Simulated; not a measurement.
## BP (F-43m): V_P, q = 0

Aim: the structure, spin and electronic states of V_P in BP (F-43m) with charge 0. The model is a cell of 64 host atoms with 1 P taken out.

Calculated with an electronic-structure code; plane-wave PAW DFT, r2SCAN; relaxation and single points of a defect supercell.

## 1. The starting structure

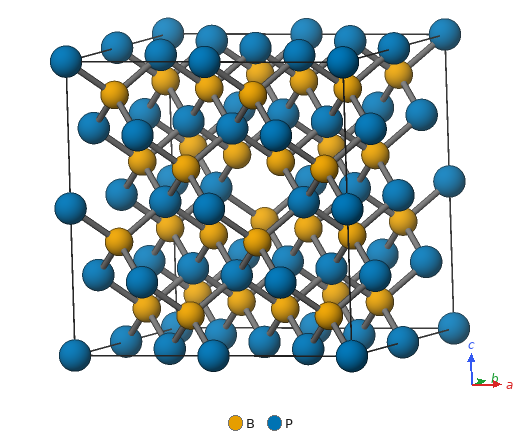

The starting structure, seen slightly off an axis (boron orange, phosphorus blue). Bonds to atoms that aren't drawn are left out. Some periodic images of atoms are drawn too.

The cell holds 63 atoms: 32 B and 31 P. Its edges and angles: a = 9.073 Å, b = 9.073 Å, c = 9.073 Å, α = 90.0°, β = 90.0°, γ = 90.0°. It derives from BP (space group F-43m). Nearest the centre at fractional (0.375, 0.375, 0.625): B26 at 1.96 Å, B41 at 1.96 Å, B12 at 1.96 Å, B56 at 1.96 Å, P14 at 3.21 Å, P13 at 3.21 Å, P15 at 3.21 Å, P7 at 3.21 Å.

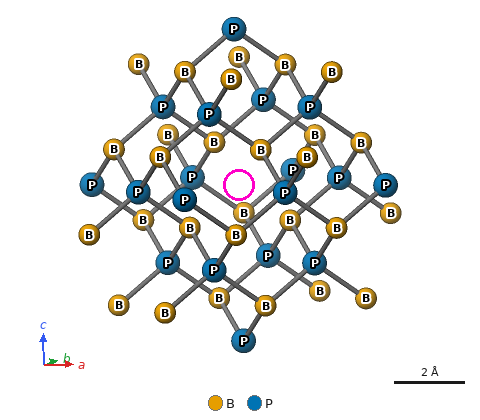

The atoms within 5 Å of the centre. A ring marks the centre wherever it is empty.

Structure file:

```xyz
63
Lattice="9.0727 0.0000 0.0000 0.0000 0.0000 -9.0727 0.0000 9.0727 0.0000" Properties=species:S:1:pos:R:3 pbc="T T T"
B     0.0000    0.0000    0.0000
B     0.0000    2.2682   -2.2682
B     2.2682    2.2682    0.0000
B     2.2682    0.0000   -2.2682
P     1.1341    1.1341   -1.1341
P     1.1341    3.4023   -3.4023
P     3.4023    3.4023   -1.1341
P     3.4023    1.1341   -3.4023
B     0.0000    4.5364    0.0000
B     0.0000    6.8046   -2.2682
B     2.2682    6.8046    0.0000
B     2.2682    4.5364   -2.2682
P     1.1341    5.6705   -1.1341
P     1.1341    7.9386   -3.4023
P     3.4023    7.9386   -1.1341
B     0.0000    0.0000   -4.5364
B     0.0000    2.2682   -6.8046
B     2.2682    2.2682   -4.5364
B     2.2682    0.0000   -6.8046
P     1.1341    1.1341   -5.6705
P     1.1341    3.4023   -7.9386
P     3.4023    3.4023   -5.6705
P     3.4023    1.1341   -7.9386
B     0.0000    4.5364   -4.5364
B     0.0000    6.8046   -6.8046
B     2.2682    6.8046   -4.5364
B     2.2682    4.5364   -6.8046
P     1.1341    5.6705   -5.6705
P     1.1341    7.9386   -7.9386
P     3.4023    7.9386   -5.6705
P     3.4023    5.6705   -7.9386
B     4.5364    0.0000    0.0000
B     4.5364    2.2682   -2.2682
B     6.8046    2.2682    0.0000
B     6.8046    0.0000   -2.2682
P     5.6705    1.1341   -1.1341
P     5.6705    3.4023   -3.4023
P     7.9386    3.4023   -1.1341
P     7.9386    1.1341   -3.4023
B     4.5364    4.5364    0.0000
B     4.5364    6.8046   -2.2682
B     6.8046    6.8046    0.0000
B     6.8046    4.5364   -2.2682
P     5.6705    5.6705   -1.1341
P     5.6705    7.9386   -3.4023
P     7.9386    7.9386   -1.1341
P     7.9386    5.6705   -3.4023
B     4.5364    0.0000   -4.5364
B     4.5364    2.2682   -6.8046
B     6.8046    2.2682   -4.5364
B     6.8046    0.0000   -6.8046
P     5.6705    1.1341   -5.6705
P     5.6705    3.4023   -7.9386
P     7.9386    3.4023   -5.6705
P     7.9386    1.1341   -7.9386
B     4.5364    4.5364   -4.5364
B     4.5364    6.8046   -6.8046
B     6.8046    6.8046   -4.5364
B     6.8046    4.5364   -6.8046
P     5.6705    5.6705   -5.6705
P     5.6705    7.9386   -7.9386
P     7.9386    7.9386   -5.6705
P     7.9386    5.6705   -7.9386
```

The host's dielectric constants go in as inputs: 9.31 for the electrons alone, 9.42 with the ions, computed on the host (DFPT, PBEsol, on the r2SCAN cell), and a cell off the functional's own equilibrium shifts the ionic part.

The cell's shortest repeat is 9.1 Å.

The total moment is held at 1 μB.

## 2. Geometry, r2SCAN

Each atom starts 0.05 Å or so off its site in a random direction: a symmetric start keeps its symmetry, and would miss off-centre moves and Jahn–Teller distortions. Forces are taken at one point at (¼, ¼, ¼). The electron count is odd, so at least one spin is unpaired; this run locks the moment at 1 μB.

q0_M1.relax/input.yaml reads:

```yaml
crystal:
  lattice:
    - [4.53637082, 0.0, 0.0]
    - [0.0, 0.0, -4.53637082]
    - [0.0, 4.53637082, 0.0]
  atoms:
    - { symbol: B, position: [0.0, 0.0, 0.0] }
    - { symbol: B, position: [0.0, 0.5, 0.5] }
    - { symbol: B, position: [0.5, 0.0, 0.5] }
    - { symbol: B, position: [0.5, 0.5, 0.0] }
    - { symbol: P, position: [0.25, 0.25, 0.25] }
    - { symbol: P, position: [0.25, 0.75, 0.75] }
    - { symbol: P, position: [0.75, 0.25, 0.75] }
    - { symbol: P, position: [0.75, 0.75, 0.25] }
  supercell: [2, 2, 2]
  defects: [{ vacancy: 15 }]
basis:
  ecutwfc: 500
  xc_grid: 2
hamiltonian:
  xc: r2scan
  pseudopotentials: { kind: paw, paw: { folder: soft_1 } }
kpoints:
  mp_grid: { grid: [1, 1, 1], shift: [0.25, 0.25, 0.25] }
magnetization:
  spin_polarized: true
  initial_magnetization: 1
  spin_locking: { lock_magnetization: hard }
scf:
  occupations: { method: fixed }
  max_iter: 60
output:
  forces: true
  charged_corrections: { epsilon: 9.31, static_epsilon: 9.42 }
relax:
  f_tol: 0.02
  max_steps: 80
  random_displacement: { amplitude: 0.05, seed: 8445 }
checkpoint:
  write: "../q0_M1.relax.run"
  compress: false
  write_wavefunctions: true
  write_every: 100000
```

On the command line:

```sh
$ dft run input.yaml --threads 4 --pin off --max-ram 7536MiB --backend cpu --events-out ev --progress --plain --runs-dir out
```

Numbers of over 12 decimals in the logs are rounded to 6 here.

The log of the run:

```text
[... repeated set-up lines and file paths are left out, and long positions are rounded to six places ...]
Warning: This run holds its total moment fixed (magnetization.spin_locking.lock_magnetization: hard) and mixes its density by anderson or broyden (scf.mixing.algorithm, typed or taken by auto). [...]
Engine: dft, aarch64-unknown-linux-gnu
Pseudopotentials: kind: paw
Pseudopotential: B, paw, valence charge 3, recommended cutoff 500 eV (meta_gga), soft_1/B.paw
Pseudopotential: P, paw, valence charge 5, recommended cutoff 500 eV (meta_gga), soft_1/P.paw
Functional definition: r2SCAN
  parameter k0 = 0.174
  parameter k1 = 0.065
  parameter a1 = 4.9479
  exchange = r2scan_x(k0 = k0, k1 = k1, a1 = a1)
  correlation = r2scan_c
Crystal: 63 atoms, lattice volume = 746.819 Å³
Basis set: ecut = 500 eV, 18949 PW (Γ), exchange–correlation on 144×144×144 points (8 copies of the dense FFT grid, shifted against one another)
Bands: 189, of which v1, the nominal top of the filled ones, is band 126 counted from 1 (125 counted from 0)
Symmetry: 1 space group operations
k-points: 1
Non-local potential: B, projectors of the file, l = 0: 2, l = 1: 2, l = 2: 1
Non-local potential: P, projectors of the file, l = 0: 2, l = 1: 2, l = 2: 1
PAW form: soft (Blöchl's): semilocal exchange-correlation on the pseudo side does not see the compensation charge
PAW frozen core: B, regenerated for the run's functional (the file was generated under x = pbe(κ = 0.804, μ = 0.219515), c = pbe(β = 0.066725))
PAW frozen core: P, regenerated for the run's functional (the file was generated under x = pbe(κ = 0.804, μ = 0.219515), c = pbe(β = 0.066725))
PAW one-centre angular grid: B, 302 points (default); XC on 223 of its mesh's 2233 points in the sphere
PAW one-centre angular grid: P, 302 points (default); XC on 160 Gauss nodes
Initial density: superposition of atomic densities (chi_scale 0.1, normalization cell)
Starting moments: Σ|m| = 1 μB on 63 of 63 sites
Initial wavefunctions: pseudopotential atomic-orbital guess
Functional: x = r2scan, c = r2scan; τ floored in thin density (d = 2e-4 eV/Å³)
SCF iter   1: F=—  HF=-28577.680418 eV  |F-HF|=—  |Δ(HF+E_count)|=         —  Δρ=4.20e-2 (↑4.20e-2 ↓4.20e-2)  dr2=5.56e1  dr2_τ=1.61e0  dr2_m=8.30e-2  M=1.000 μB ∫|m|=1.011 μB  β_m=1.20  ethr=3.10e-3  ⟨swp⟩=5.0  Hψ=1350  notcnv=0  defer=122
preconditioner: auto → Resta (q_TF=auto, 2.275 Å⁻¹)  ε∞=4.5  [insulator: Δε(μ)=0.431 eV  Ē_g=11.542 eV  n_scr=146 (ndim 8)  ℏωp=21.5 eV  f_vac=0.000  ε∞_Penn≈4.5]
spin=Collinear: Resta preconditioning applied to the charge; magnetization (m = ρ↑ − ρ↓) channel mixes plain (no charge-response kernel on spin).
SCF iter   2: F=—  HF=-28570.741876 eV  |F-HF|=—  |Δ(HF+E_count)|=    6.94e0  Δρ=2.91e-2 (↑2.91e-2 ↓2.90e-2)  dr2=2.52e1  dr2_τ=5.48e-2  dr2_m=7.50e-3  M=1.000 μB ∫|m|=1.189 μB  β_m=1.20  ethr=3.10e-3  ⟨swp⟩=2.0  Hψ=600  notcnv=0  defer=123  κ⁻¹=1.0e0(r=1)
SCF iter   3: F=—  HF=-28567.076148 eV  |F-HF|=—  |Δ(HF+E_count)|=    3.67e0  Δρ=1.04e-2 (↑1.04e-2 ↓1.04e-2)  dr2=2.92e0  dr2_τ=2.48e-2  dr2_m=8.99e-3  M=1.000 μB ∫|m|=1.324 μB  β_m=1.20  ethr=3.10e-3  ⟨swp⟩=2.0  Hψ=527  notcnv=0  defer=121  κ⁻¹=6.5e-2(r=2)
SCF iter   4: F=—  HF=-28567.001545 eV  |F-HF|=—  |Δ(HF+E_count)|=   7.46e-2  Δρ=4.93e-3 (↑4.93e-3 ↓4.91e-3)  dr2=7.58e-1  dr2_τ=2.18e-3  dr2_m=3.32e-4  M=1.000 μB ∫|m|=1.311 μB  β_m=1.20  ethr=1.16e-3  ⟨swp⟩=3.0  Hψ=579  notcnv=0  defer=123  κ⁻¹=8.4e-3(r=3)
SCF iter   5: F=—  HF=-28566.966167 eV  |F-HF|=—  |Δ(HF+E_count)|=   3.54e-2  Δρ=1.15e-3 (↑1.10e-3 ↓1.15e-3)  dr2=2.83e-2  dr2_τ=4.55e-4  dr2_m=1.27e-3  M=1.000 μB ∫|m|=1.321 μB  β_m=1.20  ethr=3.02e-4  ⟨swp⟩=3.0  Hψ=474  notcnv=0  defer=123  κ⁻¹=8.2e-4(r=4)
SCF iter   6: F=—  HF=-28566.980839 eV  |F-HF|=—  |Δ(HF+E_count)|=   1.47e-2  Δρ=7.10e-4 (↑6.93e-4 ↓7.10e-4)  dr2=8.38e-3  dr2_τ=2.15e-4  dr2_m=4.76e-5  M=1.000 μB ∫|m|=1.358 μB  β_m=1.20  ethr=1.13e-5  ⟨swp⟩=3.0  Hψ=522  notcnv=0  defer=123  κ⁻¹=1.1e-4(r=5)
SCF iter   7: F=—  HF=-28566.984879 eV  |F-HF|=—  |Δ(HF+E_count)|=   4.04e-3  Δρ=3.42e-4 (↑3.42e-4 ↓3.29e-4)  dr2=1.64e-3  dr2_τ=4.44e-5  dr2_m=6.12e-5  M=1.000 μB ∫|m|=1.386 μB  β_m=1.20  ethr=3.34e-6  ⟨swp⟩=2.5  Hψ=567  notcnv=0  defer=123  κ⁻¹=3.0e-5(r=6)
SCF iter   8: F=—  HF=-28566.986456 eV  |F-HF|=—  |Δ(HF+E_count)|=   1.58e-3  Δρ=1.29e-4 (↑1.29e-4 ↓1.10e-4)  dr2=3.05e-4  dr2_τ=2.95e-6  dr2_m=8.59e-6  M=1.000 μB ∫|m|=1.398 μB  β_m=1.20  ethr=6.55e-7  ⟨swp⟩=3.0  Hψ=523  notcnv=0  defer=123  κ⁻¹=5.6e-6(r=7)
SCF iter   9: F=—  HF=-28566.986651 eV  |F-HF|=—  |Δ(HF+E_count)|=   1.94e-4  Δρ=5.75e-5 (↑5.75e-5 ↓4.10e-5)  dr2=7.60e-5  dr2_τ=4.18e-7  dr2_m=3.36e-6  M=1.000 μB ∫|m|=1.408 μB  β_m=1.20  ethr=1.22e-7  ⟨swp⟩=3.0  Hψ=515  notcnv=0  defer=123  κ⁻¹=1.6e-6(r=8)
SCF iter  10: F=—  HF=-28566.986702 eV  |F-HF|=—  |Δ(HF+E_count)|=   5.12e-5  Δρ=3.39e-5 (↑3.39e-5 ↓2.04e-5)  dr2=1.91e-5  dr2_τ=2.12e-7  dr2_m=1.58e-6  M=1.000 μB ∫|m|=1.418 μB  β_m=1.20  ethr=3.03e-8  ⟨swp⟩=3.0  Hψ=540  notcnv=0  defer=123  κ⁻¹=2.8e-7(r=8)
SCF iter  11: F=—  HF=-28566.986731 eV  |F-HF|=—  |Δ(HF+E_count)|=   2.89e-5  Δρ=2.44e-5 (↑2.44e-5 ↓1.22e-5)  dr2=8.47e-6  dr2_τ=6.81e-8  dr2_m=9.05e-7  M=1.000 μB ∫|m|=1.426 μB  β_m=1.20  ethr=3.98e-9  ⟨swp⟩=6.0  Hψ=1168  notcnv=0  κ⁻¹=1.0e-6(r=8)
SCF iter  12: F=—  HF=-28566.986752 eV  |F-HF|=—  |Δ(HF+E_count)|=   2.14e-5  Δρ=1.72e-5 (↑1.72e-5 ↓8.72e-6)  dr2=4.46e-6  dr2_τ=3.19e-8  dr2_m=4.87e-7  M=1.000 μB ∫|m|=1.434 μB  β_m=1.20  ethr=3.37e-9  ⟨swp⟩=6.0  Hψ=1139  notcnv=0  κ⁻¹=7.1e-7(r=8)
SCF iter  13: F=—  HF=-28566.986765 eV  |F-HF|=—  |Δ(HF+E_count)|=   1.30e-5  Δρ=1.07e-5 (↑1.07e-5 ↓6.62e-6)  dr2=2.11e-6  dr2_τ=2.97e-8  dr2_m=1.54e-7  M=1.000 μB ∫|m|=1.441 μB  β_m=1.20  ethr=1.78e-9  ⟨swp⟩=6.0  Hψ=1137  notcnv=0  κ⁻¹=1.4e-5(r=8)
SCF iter  14: F=-28566.986769 eV  HF=-28566.986769 eV  |F-HF|=7.63e-8  |Δ(HF+E_count)|=   4.22e-6  Δρ=4.88e-6 (↑4.88e-6 ↓4.01e-6)  dr2=4.64e-7  dr2_τ=1.27e-8  dr2_m=3.32e-8  M=1.000 μB ∫|m|=1.446 μB  ethr=8.39e-10  ⟨swp⟩=6.0  Hψ=1106  notcnv=0
SCF 1 converged in 14 iterations: F = -28566.986769 eV  dr2 = 4.64e-7
  greatest PAW one-centre occupation: 0.766 electrons in one spin orbital (limit 2), on the P atom at site 22 (counted from 0), in its partial waves of l = 0
relax step   1: F+E_penalty+E_count = -28566.98676914 eV  Δ(F+E_penalty+E_count) = +0.000e0 eV  max|allowed force component| = 1.866e0 eV/Å  Δτ_max = 0.0000 Å  (14 SCF iters, dr2 threshold 1.00e-5 eV, accepted)
[... the SCF cycles and remarks between the steps are left out from here to the last step ...]
[...]
SCF iter   5: F=—  HF=-28569.155133 eV  |F-HF|=—  |Δ(HF+E_count)|=   1.75e-5  Δρ=2.56e-5 (↑2.56e-5 ↓2.56e-5)  dr2=1.68e-5  dr2_τ=8.43e-8  dr2_m=4.46e-7  M=1.000 μB ∫|m|=1.232 μB  β_m=1.20  ethr=1.17e-7  ⟨swp⟩=3.0  Hψ=453  notcnv=0  defer=117  κ⁻¹=9.3e-4(r=4)
SCF iter   6: F=—  HF=-28569.155684 eV  |F-HF|=—  |Δ(HF+E_count)|=   5.51e-4  Δρ=1.49e-5 (↑1.45e-5 ↓1.49e-5)  dr2=5.58e-6  dr2_τ=2.78e-8  dr2_m=1.10e-7  M=1.000 μB ∫|m|=1.232 μB  β_m=1.20  ethr=6.69e-9  ⟨swp⟩=3.0  Hψ=513  notcnv=0  defer=117  κ⁻¹=3.6e-4(r=5)
SCF iter   7: F=—  HF=-28569.155687 eV  |F-HF|=—  |Δ(HF+E_count)|=   2.73e-6  Δρ=7.04e-6 (↑7.04e-6 ↓6.49e-6)  dr2=1.08e-6  dr2_τ=6.60e-9  dr2_m=5.45e-8  M=1.000 μB ∫|m|=1.232 μB  β_m=1.20  ethr=2.22e-9  ⟨swp⟩=3.0  Hψ=516  notcnv=0  defer=117  κ⁻¹=5.5e-5(r=6)
SCF iter   8: F=—  HF=-28569.155688 eV  |F-HF|=—  |Δ(HF+E_count)|=   1.13e-6  Δρ=3.11e-6 (↑3.11e-6 ↓2.58e-6)  dr2=2.17e-7  dr2_τ=1.83e-9  dr2_m=1.64e-8  M=1.000 μB ∫|m|=1.232 μB  β_m=1.20  ethr=4.29e-10  ⟨swp⟩=3.5  Hψ=525  notcnv=0  defer=117  κ⁻¹=1.3e-5(r=7)
SCF iter   9: F=—  HF=-28569.155688 eV  |F-HF|=—  |Δ(HF+E_count)|=   3.28e-7  Δρ=2.07e-6 (↑2.07e-6 ↓1.57e-6)  dr2=6.28e-8  dr2_τ=7.03e-10  dr2_m=1.02e-8  M=1.000 μB ∫|m|=1.232 μB  β_m=1.20  ethr=3.98e-11  ⟨swp⟩=6.0  Hψ=1178  notcnv=0  κ⁻¹=3.2e-6(r=8)
SCF iter  10: F=—  HF=-28569.155688 eV  |F-HF|=—  |Δ(HF+E_count)|=   2.17e-7  Δρ=1.29e-6 (↑1.29e-6 ↓8.61e-7)  dr2=2.11e-8  dr2_τ=2.50e-10  dr2_m=4.32e-9  M=1.000 μB ∫|m|=1.232 μB  β_m=1.20  ethr=2.50e-11  ⟨swp⟩=6.0  Hψ=1135  notcnv=0  κ⁻¹=8.9e-7(r=8)
SCF iter  11: F=—  HF=-28569.155689 eV  |F-HF|=—  |Δ(HF+E_count)|=   9.78e-8  Δρ=8.70e-7 (↑8.70e-7 ↓5.50e-7)  dr2=8.13e-9  dr2_τ=1.15e-10  dr2_m=2.23e-9  M=1.000 μB ∫|m|=1.232 μB  β_m=1.20  ethr=8.41e-12  ⟨swp⟩=6.0  Hψ=1086  notcnv=0  κ⁻¹=3.4e-6(r=8)
SCF iter  12: F=—  HF=-28569.155689 eV  |F-HF|=—  |Δ(HF+E_count)|=   6.62e-8  Δρ=4.75e-7 (↑4.75e-7 ↓3.03e-7)  dr2=2.24e-9  dr2_τ=3.89e-11  dr2_m=6.62e-10  M=1.000 μB ∫|m|=1.232 μB  β_m=1.20  ethr=3.24e-12  ⟨swp⟩=6.0  Hψ=1086  notcnv=0  κ⁻¹=3.3e-6(r=8)
SCF iter  13: F=-28569.155689 eV  HF=-28569.155689 eV  |F-HF|=1.59e-9  |Δ(HF+E_count)|=   1.67e-8  Δρ=3.13e-7 (↑3.13e-7 ↓2.21e-7)  dr2=1.08e-9  dr2_τ=1.60e-11  dr2_m=2.62e-10  M=1.000 μB ∫|m|=1.232 μB  ethr=1.00e-12  ⟨swp⟩=5.0  Hψ=941  notcnv=0
SCF 5 converged in 13 iterations: F = -28569.155689 eV  dr2 = 1.08e-9
relax step   5: F+E_penalty+E_count = -28569.15568865 eV  Δ(F+E_penalty+E_count) = -5.929e-3 eV  max|allowed force component| = 6.759e-3 eV/Å  Δτ_max = 0.0109 Å  (13 SCF iters, accepted)
NSCF: frozen V_eff on 1 k-points
the band table was solved once a step of the walk had ended and its energy, with any forces and stress, was formed, with the checks that follow a solve (2211 applications of the Hamiltonian). They found nothing against the state; [...]
iter 1 solved again at ethr=1.00e-12 eV; its pass at ethr=3.10e-3 eV (dr2=1.10e-9 eV) is discarded
SCF iter   1: F=—  HF=-28569.155689 eV  |F-HF|=—  |Δ(HF+E_count)|=         —  Δρ=3.13e-7 (↑3.13e-7 ↓2.21e-7)  dr2=1.08e-9  dr2_τ=1.61e-11  dr2_m=2.62e-10  M=1.000 μB ∫|m|=1.232 μB  β_m=1.20  ethr=1.00e-12  ⟨swp⟩=3.0  Hψ=1352  notcnv=0
SCF iter   2: F=-28569.155689 eV  HF=-28569.155689 eV  |F-HF|=1.34e-9  |Δ(HF+E_count)|=   2.21e-9  Δρ=2.69e-7 (↑2.69e-7 ↓1.76e-7)  dr2=7.71e-10  dr2_τ=1.16e-11  dr2_m=1.93e-10  M=1.000 μB ∫|m|=1.232 μB  ethr=1.00e-12  ⟨swp⟩=3.0  Hψ=640  notcnv=0
SCF 6 converged in 2 iterations: F = -28569.155689 eV  dr2 = 7.71e-10
NSCF: frozen V_eff on 1 k-points
the band table was solved once a step of the walk had ended and its energy, with any forces and stress, was formed, with the checks that follow a solve (1357 applications of the Hamiltonian). They found nothing against the state; [...]
SCF converged after 2 iterations
Stability not checked: this state was not tested for a lower state beside it, because the mixer in use, unlike msr1, does not test its closes by its own steps (another_mixer; see scf.mixing.algorithm and scf.lower_state_search)
Magnetization: 1.0000 μB (126.0000 up, 125.0000 down)
Absolute magnetization: 1.2363 μB (∫|ρ↑−ρ↓|, with the PAW one-centre terms)
Spin contamination: 0.0099 ħ² per cell (⟨S²⟩ above its minimum at these occupations)
Per-site moments (μB) at R_I (Å): [(0.00063311, 0.810733), (0.023955, 0.804774), (0.023954, 0.804764), [... 60 left out ...]
Free energy (F): -28569.155689 eV
Harris-Foulkes:  -28569.155689 eV  (|F-HF|=1.34e-9)
Internal energy: -28569.155689 eV  (E = F + TS)
E sigma→0 (E₀):  -28569.155689 eV
Fermi energy:    9.466366 (↑ 9.466366, ↓ 8.408230) eV
--- Per-component energies (eV) ---
  E_band       = 525.411704
  E_kinetic    = 3779.346067
  E_local      = -2152.518962  (includes V_loc(G=0)·N_el)
  E_nonlocal   = 1214.444793
  E_hartree    = 631.151357
  E_xc         = -3173.919376
  E_vxc        = -3413.882470  (∫ρ·V_xc dr)
  E_paw        = -20093.801359  (= ΣΔE_a)
  E_vpaw       = -319.367519  (= ΣTr[D̂ρ^β])
  E_aug_tail   = 0.000009  (compensation charges beyond the density's cutoff)
  E_vtau       = 155.086977  (kinetic-family band-sum trace: ∫τ·v_τ [+ j·A + Jᵃ·Aᵃ] dr)
  E_ewald      = -8770.451958
  E_core_change = -3.406261  (= ΣΔE_core)
  E_smearing   = -0.000000  (= −TS)
  E_closure    = 0.000000  (closes the sum)
  Σ components = -28569.155689   (vs F -28569.155689, Δ=0.00e0)
--- Forces (eV/Å), atoms counted from 1 ---
  atom   1  B     -0.00121632     0.00095830     0.00191717
  atom   2  B      0.00050464    -0.00037474    -0.00009681
  [... 4 atoms left out ...]
  atom   7  P     -0.00090613    -0.00194416     0.00315347
  [... 4 atoms left out ...]
  atom  12  B      0.00142914    -0.00187246    -0.00242289
  atom  13  P     -0.00226724     0.00273231     0.00232188
  atom  14  P     -0.00167974     0.00136118    -0.00283402
  atom  15  P      0.00334556     0.00022988    -0.00209462
  [... 10 atoms left out ...]
  atom  26  B      0.00156601    -0.00005678    -0.00026628
  [... 1 atom left out ...]
  atom  28  P      0.00045563     0.00221477    -0.00193433
  [... 12 atoms left out ...]
  atom  41  B      0.00184197     0.00537406     0.00376669
  [... 2 atoms left out ...]
  atom  44  P     -0.00299625     0.00163781    -0.00123467
  [... 11 atoms left out ...]
  atom  56  B      0.00041706    -0.00675806    -0.00228568
  [... 7 atoms left out ...]
  max |Σ_I F_I| component: 1.81e-3 eV/Å
--- Band table (eV) ---
  k-point 0 ↑: bands = ["-7.0331", "-6.3017", "-6.3015", "-6.1711", [... 181 left out ...] "15.0560", "15.0563", "15.3137", "15.3393"]
  k-point 0 ↓: bands = ["-7.0205", "-6.2950", "-6.2949", "-6.1481", [... 181 left out ...] "15.0663", "15.0666", "15.3210", "15.3720"]
--- Relaxed structure (5 steps of the walk, 4 accepted, 0 SCFs on fresh bases) ---
  F+E_penalty+E_count = -28569.15568865 eV   max|allowed force component| = 6.759e-3 eV/Å
  atoms:
    - { symbol: B, position: [-0.000148, 3.8029983589995826e-5, -0.000733] }
    - { symbol: B, position: [-0.001026, 0.250194, 0.248787] }
    [... 4 atoms left out ...]
    - { symbol: P, position: [0.373103, 0.125544, 0.375178] }
    [... 4 atoms left out ...]
    - { symbol: B, position: [0.238015, 0.238192, 0.487856] }
    - { symbol: P, position: [0.125357, 0.125534, 0.622925] }
    - { symbol: P, position: [0.127605, 0.373284, 0.872166] }
    - { symbol: P, position: [0.373118, 0.127795, 0.872134] }
    [... 10 atoms left out ...]
    - { symbol: B, position: [0.244157, 0.508971, 0.758607] }
    [... 1 atom left out ...]
    - { symbol: P, position: [0.127593, 0.622522, 0.622915] }
    [... 12 atoms left out ...]
    - { symbol: B, position: [0.508728, 0.244446, 0.758483] }
    [... 2 atoms left out ...]
    - { symbol: P, position: [0.622358, 0.127785, 0.622905] }
    [... 11 atoms left out ...]
    - { symbol: B, position: [0.508737, 0.508891, 0.494110] }
    [... 7 atoms left out ...]
```

Wall time 3.4 min (4 threads of Arm Neoverse V1, shared host); peak memory 2.4 GiB.

(Continued in part 2 of 2.)

[Logs are printed without paths, hosts, clocks, repeated set-up lines and the standing remarks that a program may print on its own settings, such as how far it seeks lower states.]

[Hosts, paths, dates, database ids (printed as entryN), source tags and the programs' standing remarks are cut or masked in the printed files.]

[A defect's name tells the site on which it was built; relaxed atoms can leave that site.]

[For some hosts the program warned that the k-mesh of the response run may be too coarse for force constants and the static dielectric constant; such warnings are not shown here.]
